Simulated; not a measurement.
# Band structure of MoTe₂

MoTe₂ in the hexagonal space group P6₃/mmc, a = 3.518 Å and c = 13.974 Å. The plot shows bands computed with PBEsol and spin–orbit coupling (a plane-wave cutoff of 420 eV and 12 × 12 × 2 k-points). Dots are the computed points. Zero is the top of the valence band.

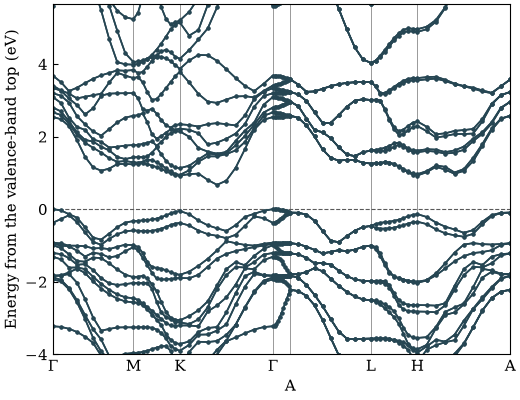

**Where on the path does the valence band peak?** At Γ.

**Where does the lowest empty state lie?** Between K and Γ (about 40 % of the way from K).

**Is the gap on this path direct, and how large is it?** Indirect, 0.67 eV; the smallest vertical gap is 0.97 eV.

PBEsol as a rule gives too small a gap, so the measured one is probably larger.

Cost of the run (SCF, bands and DOS, PBEsol, spin-orbit, Te2Mo, 6 atoms, k-mesh 12×12×2, cutoff 420 eV, dense mesh 18×18×4): 8 min of wall time on 4 threads of Arm Neoverse V2, shared host.
